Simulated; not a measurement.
# SbPb: a trial structure relaxed

Where does this trial cell of SbPb go when cell and atoms are let free?

Method: DFT PBE, scalar-relativistic, plane waves, PAW.

### Step 1. The starting structure

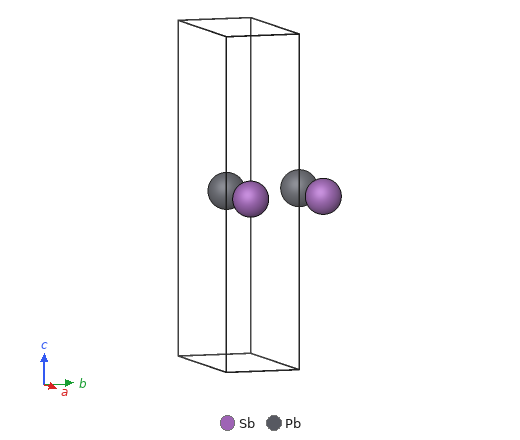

Start, viewed slightly off an axis; antimony purple, lead dark grey. 1×2×1 cells are drawn.

As a file:

```
Sb Pb
1.0
     6.34534    0.00000    0.00000
     0.00000    3.17267    0.00000
     0.00000    0.00000   14.00000
Sb Pb
1 1
Direct
  0.75000 0.50000 0.50000
  0.25000 0.50000 0.50000
```

The cell is invented: ordered sheet modelled on a layer of Sb (1 of 2 Sb to Pb). Lengths come from tabulated atomic sizes and are only a guess.

It is a sheet, periodic along a and b, with vacuum along c; volumes and pressures of the box carry no meaning, and space groups named for it are those of the box.

### Step 2. A first look at the guess

input.yaml

```yaml
crystal:
  lattice:
    - [6.345344, 0.0, 0.0]
    - [0.0, 3.172672, 0.0]
    - [0.0, 0.0, 14.0]
  atoms:
    - { symbol: Sb, position: [0.75, 0.5, 0.5] }
    - { symbol: Pb, position: [0.25, 0.5, 0.5] }
  periodic: [true, true, false]
basis:
  ecutwfc: 420
kpoints:
  mp_grid: { grid: [4, 6, 1] }
hamiltonian:
  xc: pbe
scf:
  occupations: { method: gaussian, width: 0.1 }
  lower_state_search: "off"
output:
  forces: true
  stress: true
  eigenvalues: true
```

Started as:

```
> dft run input.yaml --threads 1 --pin off --max-ram 2048MiB --backend cpu --events-out ev --progress --plain --runs-dir out
```

Standard output, shortened:

```text
Warning: crystal.periodic: the lattice vector that does not repeat stood 0.000° off the slab's normal, 14.000 Å along it as the deck builds it. The run solves the slab on a vector along the normal, 23.800 Å long, with every atom where it was (on the deck's vector they left 14.00 Å outside [...]
Warning: RAYON_NUM_THREADS=1 ignored (pool sized by the plan → 1); use --threads N
[...]
Pseudopotentials: kind: paw
Pseudopotential: Sb, paw, valence charge 15, recommended cutoff 420 eV (normal), Sb.paw
Pseudopotential: Pb, paw, valence charge 14, recommended cutoff 420 eV (normal), Pb.paw
Functional definition: PBE
[...]
Crystal: 2 atoms, lattice volume = 479.134 Å³
Basis set: ecut = 420 eV, 9365 PW (Γ), exchange–correlation on 90×48×320 points (8 copies of the dense FFT grid, shifted against one another)
[...]
SCF iter   1: F=—  HF=-18389.662400 eV  |F-HF|=—  |Δ(HF+E_count)|=         —  Δρ=1.67e-3  dr2=3.56e-2  ethr=1.77e-3  ⟨swp⟩=11.8  Hψ=1692  notcnv=0
[...]
SCF iter   7: F=-18389.651471 eV  HF=-18389.651471 eV  |F-HF|=2.44e-9  |Δ(HF+E_count)|=   3.50e-7  Δρ=2.46e-6  dr2=3.15e-8  ethr=3.45e-10  ⟨swp⟩=14.8  Hψ=1419  notcnv=0
[...]
SCF converged after 7 iterations
Free energy (F): -18389.651471 eV
[...]
E sigma→0 (E₀):  -18389.645476 eV
Entropy (-TS):   -0.011990 eV (-5.995 meV/atom)
Fermi energy:    -4.466403 eV
[...]
--- Forces (eV/Å), atoms counted from 1 ---
  atom   1  Sb    -0.00000000     0.00000000     0.00000000
  atom   2  Pb     0.00000000     0.00000000     0.00000000
[...]
--- 2D stress c σ (N/m, compression-positive) ---
       -2.658588       0.000000       0.000000
        0.000000      -1.040526       0.000000
        0.000000       0.000000       0.000000
  P = ½ c Tr σ = -1.8496 N/m
--- Band table (eV; the first three rows and the last of 12) ---
[... band rows left out ...]
[...]
  ° read free of the cell's end (the report's vacuum.weakly_bound_levels)
```

It took 7.8 s on 1 thread of Arm Neoverse V1, shared host; peak memory 0.57 GiB.

From the probe: largest force 0.00 eV/Å, gap on this mesh none (metal). A cheap, loose relaxation comes first.

(Part 1 of 3 ends here.)
